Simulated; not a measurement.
InGaP2: single-point calculation

InGaP2 (4 atoms in the cell), computed with DFT PBEsol, scalar-relativistic, plane waves, PAW, no spin polarisation.

The structure derives from a Materials Project entry.

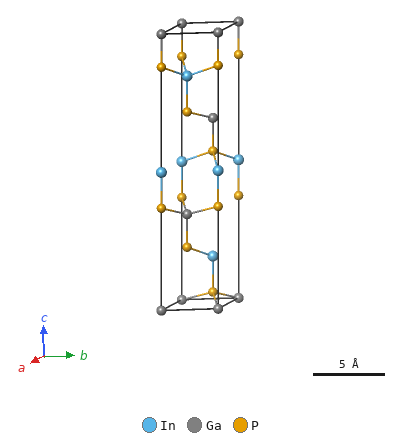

*The structure as given in the input (ball-and-stick view of the cell 3 times as large as that of the calculation, set on its symmetry axes, seen slightly off an axis). An atom can appear more than once, as a periodic image.*

Near neighbours in the periodic cell (some may lie outside the picture): In has 4 P at 2.52 to 2.58 Å; Ga has 4 P at 2.38 to 2.45 Å; P has 1 Ga at 2.38 Å and 3 In at 2.52 Å; P has 3 Ga at 2.45 Å and 1 In at 2.58 Å.

Input file
```yaml
crystal:
  lattice:
    - [2.0273717651, 1.1705036343, 6.6343427726]
    - [-2.0273717651, 1.1705036343, 6.6343427726]
    - [0.0, -2.3410072687, 6.6343427726]
  atoms:
    - { symbol: In, position: [0.500247, 0.500247, 0.500247] }
    - { symbol: Ga, position: [0.000219, 0.000219, 0.000219] }
    - { symbol: P, position: [0.119575, 0.119575, 0.119575] }
    - { symbol: P, position: [0.629958, 0.629958, 0.629958] }
basis:
  ecutwfc: 420
kpoints:
  mp_grid: { grid: [6, 6, 6] }
hamiltonian:
  xc: pbesol
scf:
  occupations: { method: gaussian, width: 0.1 }
output:
  forces: true
  stress: true
  eigenvalues: true
```

Launch command:
```bash
dft run input.yaml --threads 1 --pin off --max-ram 2560MiB --backend cpu --events-out ev --progress --plain --runs-dir out
```

Log
```
basis.fft_grid_basis auto: the FFT boxes are laid along the combinations [[1, 0, -1], [0, 1, -1], [0, 0, 1]] of the cell's own vectors, 4.055, 4.055 and 7.035 Å long. The dense box has 30×30×48 points. Along the cell's own vectors, as sized, it would have 48×48×48, 2.56 times as many. Of the 6 symmetry operations that the crystal satisfies within crystal.symmetry.tolerance (time reversal apart; of a slab, those that keep its plane) the dense box along the cell's own vectors carries 6, and the one as laid loses 4 of those. basis.fft_grid_basis: typed keeps the cell's own vectors: state it where this run's energies or levels are differenced outside the engine with another run's, or held beside a run that keeps those vectors.
Engine: dft, x86_64-unknown-linux-gnu
Pseudopotentials: kind: paw
Pseudopotential: In, paw, valence charge 13, recommended cutoff 420 eV (normal), In.paw
Pseudopotential: Ga, paw, valence charge 13, recommended cutoff 420 eV (normal), Ga.paw
Pseudopotential: P, paw, valence charge 5, recommended cutoff 420 eV (normal), P.paw
Functional definition: PBEsol
  exchange = pbesol_x
  correlation = pbesol_c
Crystal: 4 atoms, lattice volume = 94.462 Å³
Basis set: ecut = 420 eV, 1853 PW (Γ), FFT grids on a1−a3, a2−a3, a3, exchange–correlation on 60×60×96 points (8 copies of the dense FFT grid, shifted against one another)
Bands: 22, of which v1, the nominal top of the filled ones, is band 18 counted from 1 (17 counted from 0)
Symmetry: 6 space group operations
Space group: R3m (ITA 160), of the structure as read, at distance tolerance 4.6e-5 Å
k-points: 32 of 216 (time reversal used)
Non-local potential: In, projectors of the file, l = 0: 2, l = 1: 2, l = 2: 2, l = 3: 2
Non-local potential: Ga, projectors of the file, l = 0: 2, l = 1: 2, l = 2: 3, l = 3: 1
Non-local potential: P, projectors of the file, l = 0: 2, l = 1: 2, l = 2: 2
PAW form: soft (Blöchl's): semilocal exchange-correlation on the pseudo side does not see the compensation charge
PAW frozen core: In, regenerated for the run's functional, and the local potential with it (the file was generated under x = pbe(κ = 0.804, μ = 0.2195149727645171), c = pbe(β = 0.06672455060314922))
PAW frozen core: Ga, regenerated for the run's functional, and the local potential with it (the file was generated under x = pbe(κ = 0.804, μ = 0.2195149727645171), c = pbe(β = 0.06672455060314922))
PAW frozen core: P, regenerated for the run's functional, and the local potential with it (the file was generated under x = pbe(κ = 0.804, μ = 0.2195149727645171), c = pbe(β = 0.06672455060314922))
PAW one-centre angular grid: In, 590 points (default); XC on 64 Gauss nodes
PAW one-centre angular grid: Ga, 590 points (default); XC on 64 Gauss nodes
PAW one-centre angular grid: P, 110 points (default); XC on 64 Gauss nodes
Initial density: superposition of atomic densities (neutral atoms: chi_scale 0, normalization atom), corrected by the library's trained network
Initial wavefunctions: pseudopotential atomic-orbital guess
Functional: x = pbesol(κ = 0.804, μ = 0.12345679012345678), c = pbesol(β = 0.046)
SCF iter   1: F=—  HF=-10749.748553 eV  |F-HF|=—  |Δ(HF+E_count)|=         —  Δρ=4.82e-3  dr2=3.84e-2  ethr=1.77e-3  ⟨swp⟩=6.2  Hψ=3612  notcnv=0
preconditioner: auto → Resta (q_TF=auto, 2.323 Å⁻¹)  ε∞=4.0  [insulator: Δε(μ)=0.480 eV  Ē_g=13.345 eV  σ=0.100 eV  W_gap=1.00  n_scr=22 (ndim 8)  ℏωp=22.9 eV  f_vac=0.020  D(μ)=0.00/eV (n_scr^D=0)  ε∞_Penn≈4.0]
SCF iter   2: F=—  HF=-10749.735020 eV  |F-HF|=—  |Δ(HF+E_count)|=   1.35e-2  Δρ=2.17e-3  dr2=6.97e-3  ethr=1.07e-4  ⟨swp⟩=2.0  Hψ=1117  notcnv=0
SCF iter   3: F=—  HF=-10749.733548 eV  |F-HF|=—  |Δ(HF+E_count)|=   1.47e-3  Δρ=6.82e-4  dr2=5.01e-4  ethr=1.94e-5  ⟨swp⟩=2.0  Hψ=1280  notcnv=0
SCF iter   4: F=—  HF=-10749.733505 eV  |F-HF|=—  |Δ(HF+E_count)|=   4.28e-5  Δρ=3.16e-4  dr2=1.55e-4  ethr=1.39e-6  ⟨swp⟩=2.0  Hψ=1280  notcnv=0
SCF iter   5: F=—  HF=-10749.733547 eV  |F-HF|=—  |Δ(HF+E_count)|=   4.18e-5  Δρ=1.16e-4  dr2=1.89e-5  ethr=4.31e-7  ⟨swp⟩=2.0  Hψ=1282  notcnv=0
SCF iter   6: F=—  HF=-10749.733559 eV  |F-HF|=—  |Δ(HF+E_count)|=   1.21e-5  Δρ=3.97e-5  dr2=1.85e-6  ethr=5.25e-8  ⟨swp⟩=2.0  Hψ=1283  notcnv=0
SCF iter   7: F=—  HF=-10749.733562 eV  |F-HF|=—  |Δ(HF+E_count)|=   2.43e-6  Δρ=9.51e-6  dr2=1.13e-7  ethr=5.14e-9  ⟨swp⟩=2.0  Hψ=1285  notcnv=0
SCF iter   8: F=-10749.733562 eV  HF=-10749.733562 eV  |F-HF|=2.03e-9  |Δ(HF+E_count)|=   1.14e-7  Δρ=2.60e-6  dr2=1.02e-8  ethr=2.78e-10  ⟨swp⟩=7.5  Hψ=3404  notcnv=0
SCF 1 converged in 8 iterations: F = -10749.733562 eV  dr2 = 1.02e-8
  greatest PAW one-centre occupation: 0.994 electrons in one spin orbital (limit 2), on the Ga atom at site 1 (counted from 0), in its partial waves of l = 2
```

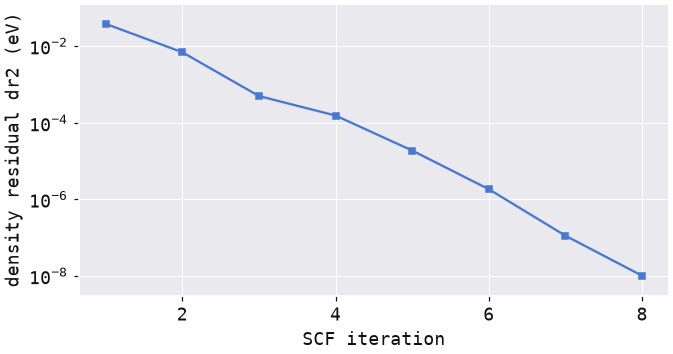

*Convergence of the self-consistent field: density residual dr2 against the SCF iteration.*

The residual falls at every step.

```
SCF converged after 8 iterations
Free energy (F): -10749.733562 eV
Harris-Foulkes:  -10749.733562 eV  (|F-HF|=2.03e-9)
Internal energy: -10749.733559 eV  (E = F + TS)
E sigma→0 (E₀):  -10749.733560 eV
Entropy (-TS):   -0.000002 eV (-0.001 meV/atom)
Fermi energy:    6.791736 eV
--- Per-component energies (eV) ---
  E_band       = -128.647097
  E_kinetic    = 497.173893
  E_local      = -3667.334885  (includes V_loc(G=0)·N_el)
  E_nonlocal   = 862.930877
  E_hartree    = 1593.936341
  E_xc         = -402.385816
  E_vxc        = -277.369596  (∫ρ·V_xc dr)
  E_paw        = -7143.325046  (= ΣΔE_a)
  E_vpaw       = -731.917225  (= ΣTr[D̂ρ^β])
  E_aug_tail   = -0.000082  (compensation charges beyond the density's cutoff)
  E_ewald      = -2491.919914
  E_core_change = 1.191072  (= ΣΔE_core)
  E_smearing   = -0.000002  (= −TS)
  E_closure    = 0.000000  (closes the sum)
  Σ components = -10749.733562   (vs F -10749.733562, Δ=0.00e0)
--- Forces (eV/Å), atoms counted from 1 ---
  atom   1  In     0.00000000    -0.00000000     0.03608231
  atom   2  Ga     0.00000000    -0.00000000     0.01063952
  atom   3  P      0.00000000    -0.00000000     0.00663760
  atom   4  P      0.00000000     0.00000000    -0.05334367
  max |Σ_I F_I| component: 1.58e-5 eV/Å
--- Stress (GPa, compression-positive) ---
       -2.580066       0.000000       0.000000
        0.000000      -2.580066       0.000000
        0.000000       0.000000      -2.673313
  P = ⅓ Tr σ = -2.6111 GPa (-26.111 kbar)
--- Band table (eV; the first three rows and the last of 32) ---
  k-point 0: bands = ["-8.1570", "-8.0981", "-8.0981", "-8.0402", "-8.0402", "-7.6362", "-7.5797", "-7.5797", "-7.4372", "-7.4372", "-5.2753", "-3.4644", "0.4141", "5.3773", "5.3773", "6.3628", "6.5459", "6.5459", "7.0239", "8.0532", "10.2918", "10.2918"]
  k-point 1: bands = ["-8.1546", "-8.1059", "-8.0919", "-8.0430", "-8.0392", "-7.6509", "-7.5775", "-7.5628", "-7.4469", "-7.4347", "-4.9833", "-3.2767", "0.5723", "3.8268", "4.6414", "5.0724", "5.9817", "6.0242", "8.4470", "9.1490", "9.9778", "10.8321"]
  k-point 2: bands = ["-8.1545", "-8.1171", "-8.0808", "-8.0482", "-8.0358", "-7.6995", "-7.5525", "-7.5349", "-7.4626", "-7.4231", "-4.1893", "-2.9147", "0.6052", "2.3463", "2.9334", "4.6043", "4.8560", "5.2552", "8.5991", "9.4165", "10.1801", "11.7218"]
  k-point 31: bands = ["-8.1550", "-8.0975", "-8.0975", "-8.0397", "-8.0397", "-7.6420", "-7.5808", "-7.5808", "-7.4376", "-7.4376", "-4.7271", "-4.4194", "2.6408", "2.9826", "5.5917", "5.5917", "6.1657", "6.1657", "7.6109", "8.7712", "10.7672", "10.7672"]
```

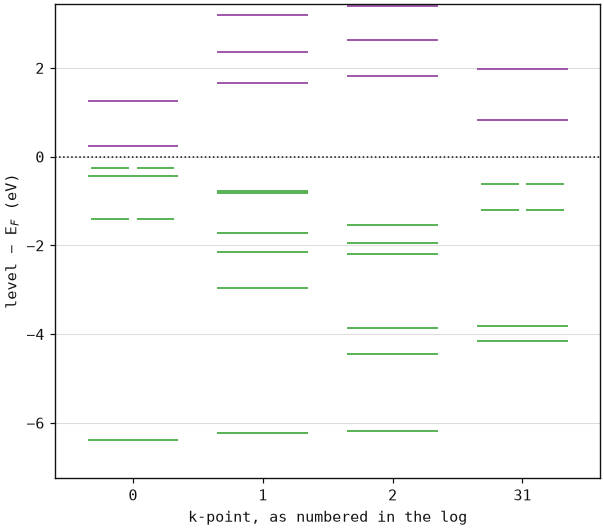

*Kohn–Sham levels near the Fermi level (dotted) at the few k-points that the log prints; levels within 0.02 eV of each other stand side by side.*

Among these points the highest filled and lowest empty levels are 0.48 eV apart, which is the gap on the mesh.

Results in brief

| quantity | value |
| --- | --- |
| outcome | converged |
| space group (tolerance 0.01 Å) | R3m (160) |
| electrons treated | 36 |
| free energy | −10749.7336 eV |
| Fermi energy | 6.792 eV |
| gap on the k-point mesh | 0.48 eV |
| pressure | −2.61 GPa |
| largest force (length of the vector) | 0.053 eV/Å |
| hardware | 1 thread of Intel Xeon @ 2.90GHz (Ice Lake), 32 GiB of memory available, shared host |
| wall time | 5.2 s |
| peak memory | 0.42 GiB |
